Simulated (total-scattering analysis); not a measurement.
# Aqueous CoCl₂, 2.0 mol/kg: partial g(r) and coordination numbers

Aqueous CoCl₂, 2.0 mol/kg at 300 K, in a periodic box of 933 atoms; classical molecular dynamics, divalent ions of Li, Roberts, Chakravorty and Merz (J. Chem. Theory Comput. 9, 2733 (2013)); Joung-Cheatham ions (J. Phys. Chem. B 112, 9020 (2008)); SPC/E water (Berendsen, Grigera and Straatsma, J. Phys. Chem. 91, 6269 (1987)). The density is 1.20 g/cm³. All curves are averages over 12.5 ps.

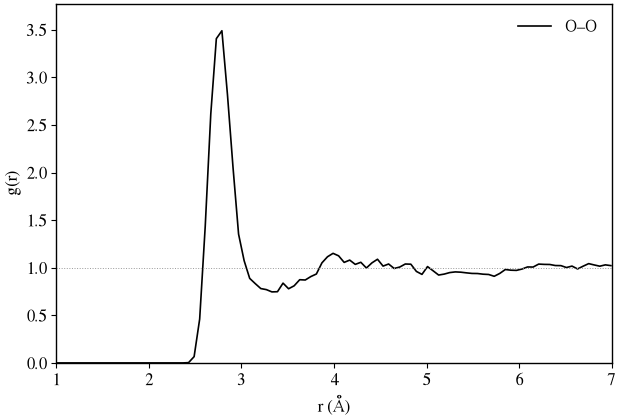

The O–O curve has its first peak at 2.77 Å and its first minimum at 3.32 Å. Counting up to there gives 4.33 O atoms around each O. g(r) doesn't fall to zero there (it stays at 0.77), so the count depends somewhat on where the shell is taken to end. Far out g(r) tends to 1, the average density: there is no long-range order. All other kinds of pairs, those with hydrogen among them, are left out.

Cost of the run (LAMMPS, dynamics of 21800 steps in all, Co11H600Cl22O300, 933 atoms): 88 s of wall time on 1 thread of Arm Neoverse V1, shared host.
